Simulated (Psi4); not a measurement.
**CH6Ge (SMILES [CH3][GeH3]): B3LYP/6-31G(d) (Cartesian functions)**

Aim: the vertical singlet–triplet gap of CH6Ge at B3LYP/6-31G* (Cartesian functions), from 2 runs. 

Program for the calculation: Psi4 1.11.

4 further runs of the same task are left out: 4 that didn't finish.

**Experimental background.**

NIST CCCBDB quotes, for the gas: dipole moment 0.64 D.

How close the calculation comes is told below.

## Step 1: The molecule

CH6Ge: 8 atoms, total charge 0, spin state singlet. SMILES: `[CH3][GeH3]`. The coordinates come from a PBE0-D4/def2-TZVP relaxation.

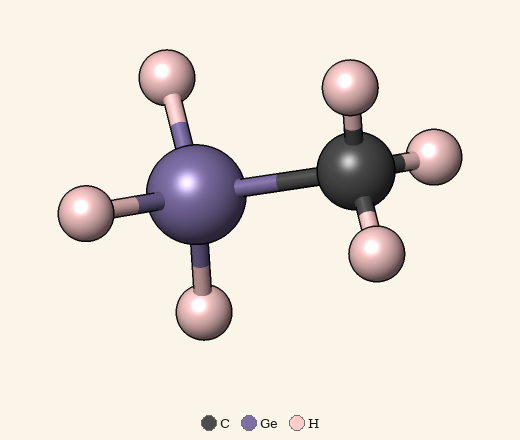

The structure, seen from a chosen angle (carbon dark grey, germanium purple, hydrogen pink).

## Step 2: Energy and forces at B3LYP/6-31G(d) (Cartesian functions)

Contents of ch6ge.in:

```
memory 1600 mb

molecule {
  0 1
  C     -0.310900     0.190300    -0.971400
  Ge     0.296900    -0.181900     0.846700
  H     -1.380100     0.404200    -0.976500
  H      0.218800     1.052200    -1.378400
  H     -0.124600    -0.669400    -1.616000
  H      0.030700     1.028200     1.760100
  H      1.807100    -0.479600     0.857700
  H     -0.445700    -1.401200     1.422100
  symmetry c1
}

set {
  puream false
  e_convergence 1e-09
  d_convergence 1e-08
  scf_type pk
  dft_radial_points 99
  dft_spherical_points 590
}

result, w = gradient("b3lyp/6-31G*", return_wfn=True)
oeprop(w, "MAYER_INDICES", "LOWDIN_CHARGES", "QUADRUPOLE", title="B3LYP")
```

Launch:

```sh
psi4 ch6ge.in ch6ge.out -n 1
```

ch6ge.out:

```text
[...]
  Running in c1 symmetry.
[...]
  Nuclear repulsion =  119.994906959666309
[...]
  Multiplicity = 1
[...]
  Nalpha       = 22
  Nbeta        = 22
[...]
    Number of basis functions: 62
[...]
   @RKS iter   1: -2116.78153604114596   -1.80568e+00   4.75306e-02 ADIIS/DIIS
[...]
   @RKS iter  11: -2118.47608893072265    1.36424e-12   1.82258e-09 DIIS
[...]
    Orbital Energies [Eh]
    ---------------------
    Doubly Occupied:
       1A   -398.740838     2A    -49.798856     3A    -44.323261
       4A    -44.323261     5A    -44.322988     6A    -10.178874
       7A     -6.222908     8A     -4.393671     9A     -4.393671
      10A     -4.392711    11A     -1.197640    12A     -1.197640
      13A     -1.196768    14A     -1.194619    15A     -1.194618
      16A     -0.698602    17A     -0.534826    18A     -0.410063
      19A     -0.410037    20A     -0.327313    21A     -0.327302
      22A     -0.313448
[...]
  @RKS Final Energy: -2118.47608893072265
   => Energetics <=
    Nuclear Repulsion Energy =            119.9949069596663094
    One-Electron Energy =               -3187.6439636200720997
    Two-Electron Energy =                1018.9394324752922785
    DFT Exchange-Correlation Energy =     -69.7664647456096816
    Empirical Dispersion Energy =           0.0000000000000000
    VV10 Nonlocal Energy =                  0.0000000000000000
    Total Energy =                      -2118.4760889307226535
[...]
  -Total Gradient:
     Atom            X                  Y                   Z
    ------   -----------------  -----------------  -----------------
       1        0.000872339483    -0.000497973551     0.002782617213
       2       -0.000514466188     0.000283641826    -0.001507796651
       3        0.002091198441    -0.000432700153     0.000100641647
       4       -0.000965041858    -0.001648062894     0.000861199489
       5       -0.000320765047     0.001554150644     0.001279854744
       6        0.000290868573    -0.001835427865    -0.001823299966
       7       -0.002517702880     0.000551131407    -0.000394177270
       8        0.001063609084     0.002024454680    -0.001299027673
[...]
 Multipole Moments:
 ------------------------------------------------------------------------------------
     Multipole            Electronic (a.u.)      Nuclear  (a.u.)        Total (a.u.)
 ------------------------------------------------------------------------------------
 L = 1.  Multiply by 2.5417464519 to convert [e a0] to [Debye]
 Dipole X            :          1.8421079           -1.9366215           -0.0945136
 Dipole Y            :         -1.1281140            1.1858883            0.0577743
 Dipole Z            :          5.5105731           -5.7931803           -0.2826072
 Magnitude           :                                                    0.3035416
 L = 2.  Multiply by 1.3450342976 to convert [e a0^2] to [Debye ang]
 Quadrupole XX       :        -46.7298113           26.7679389          -19.9618725
 Quadrupole XY       :          6.1173850           -6.1344432           -0.0170583
[...]
```

Run time: 8.4 s. Hardware: 1 thread of AMD EPYC 9R45 (Zen 5), shared host; peak memory 0.94 GiB.

## Step 3: The triplet at the same level

Contents of input.in:

```
memory 1600 mb

molecule {
  0 3
  C
  Ge 1 r2
  H 1 r3 2 a3
  H 1 r4 3 a4 2 d4
  H 1 r5 3 a5 4 d5
  H 2 r6 1 a6 3 d6
  H 2 r7 6 a7 1 d7
  H 2 r8 7 a8 6 d8

  r2 = 1.952803
  r3 = 1.090398
  a3 = 110.30012
  r4 = 1.09046
  a4 = 108.63383
  d4 = -121.00575
  r5 = 1.090551
  a5 = 108.62587
  d5 = -117.99856
  r6 = 1.539319
  a6 = 110.41329
  d6 = -59.81003
  r7 = 1.539302
  a7 = 108.5094
  d7 = 121.14125
  r8 = 1.539231
  a8 = 108.50909
  d8 = -117.71891
  units angstrom
  symmetry c1
  no_reorient
  no_com
}

set basis 6-31G*
set reference uks
set puream false
set e_convergence 1e-09
set d_convergence 1e-08
set scf_type pk
set dft_radial_points 99
set dft_spherical_points 590
set maxiter 200

e, wfn = gradient('b3lyp', return_wfn=True)
oeprop(wfn, 'MAYER_INDICES', 'DIPOLE', 'QUADRUPOLE', title='B3LYP')
```

Launch:

```sh
psi4 -n 1 input.in input.out
```

input.out:

```text
[...]
  Running in c1 symmetry.
[...]
  Nuclear repulsion =  119.994923562683525
[...]
  Multiplicity = 3
[...]
  Nalpha       = 23
  Nbeta        = 21
[...]
    Number of basis functions: 62
[...]
   @UKS iter   1: -2116.32705668189237   -1.35120e+00   4.81569e-02 ADIIS/DIIS
[...]
   @UKS iter  18: -2118.18545980126646   -5.00222e-12   7.02195e-09 DIIS
[...]
   @S^2 Observed:                2.002236975E+00
[...]
    Orbital Energies [Eh]
    ---------------------
    Alpha Occupied:
       1A   -398.779269     2A    -49.836828     3A    -44.363261
       4A    -44.360290     5A    -44.360290     6A    -10.248709
       7A     -6.262139     8A     -4.438363     9A     -4.429599
      10A     -4.429598    11A     -1.243249    12A     -1.237217
      13A     -1.237216    14A     -1.230673    15A     -1.230672
      16A     -0.782896    17A     -0.578366    18A     -0.473311
      19A     -0.473286    20A     -0.403439    21A     -0.353721
      22A     -0.353707    23A     -0.045473
    Alpha Virtual:
      24A      0.042591    25A      0.058422    26A      0.058430
[...]
  @UKS Final Energy: -2118.18545980126646
   => Energetics <=
    Nuclear Repulsion Energy =            119.9949235626835247
    One-Electron Energy =               -3185.6161525679326587
    Two-Electron Energy =                1017.1379272220156054
    DFT Exchange-Correlation Energy =     -69.7021580180331313
    Empirical Dispersion Energy =           0.0000000000000000
    VV10 Nonlocal Energy =                  0.0000000000000000
    Total Energy =                      -2118.1854598012664610
[...]
  -Total Gradient:
     Atom            X                  Y                   Z
    ------   -----------------  -----------------  -----------------
       1        0.000040971250     0.000053944043     0.150485135364
       2       -0.000000277196     0.000019946878    -0.130954087353
       3       -0.000004339752    -0.016331287084    -0.014688636057
       4       -0.014111964518     0.008141729132    -0.014698657019
       5        0.014061577726     0.008129115355    -0.014728901302
       6       -0.005143881012    -0.002989456665     0.008205273440
       7       -0.000016334544     0.005943227052     0.008193989469
       8        0.005173415627    -0.002967215186     0.008185732397
[...]
 Multipole Moments:
 ------------------------------------------------------------------------------------
     Multipole            Electronic (a.u.)      Nuclear  (a.u.)        Total (a.u.)
 ------------------------------------------------------------------------------------
 L = 1.  Multiply by 2.5417464519 to convert [e a0] to [Debye]
 Dipole X            :          0.0001932           -0.0000717            0.0001215
 Dipole Y            :          0.0001954           -0.0000759            0.0001196
 Dipole Z            :          5.0578764           -6.2223594           -1.1644830
 Magnitude           :                                                    1.1644830
 L = 2.  Multiply by 1.3450342976 to convert [e a0^2] to [Debye ang]
 Quadrupole XX       :        -38.4787948           16.7509137          -21.7278811
 Quadrupole XY       :         -0.0002704            0.0003401            0.0000696
[...]
```

Run time: 17 s. Hardware: 1 thread of AMD EPYC 9R45 (Zen 5), shared host; peak memory 0.94 GiB.

## Step 4: Summary of results

At B3LYP/6-31G* (Cartesian functions):

| quantity | value |
| --- | --- |
| singlet: total energy | -2118.47609 Eh |
| singlet: dipole moment | 0.77 D |
| singlet: HOMO energy | -8.53 eV |
| singlet: LUMO energy | 1.03 eV |
| singlet: HOMO–LUMO gap | 9.56 eV |
| singlet: largest force on an atom | 0.152 eV/Å |
| triplet: total energy | -2118.18546 Eh |
| triplet: dipole moment | 2.96 D |
| triplet: HOMO energy (highest over α and β) | -1.24 eV |
| triplet: ⟨S²⟩ | 2.002 |
| triplet: largest force on an atom | 7.738 eV/Å |
| vertical energy of the triplet above the singlet | 7.908 eV |

**Reading.** At this shape the triplet lies 7.91 eV (763 kJ/mol) above the singlet. At B3LYP/6-31G*: Experiment gives 0.64 D for the dipole moment (NIST CCCBDB), so the computed value is 0.13 D (21 %) too high.
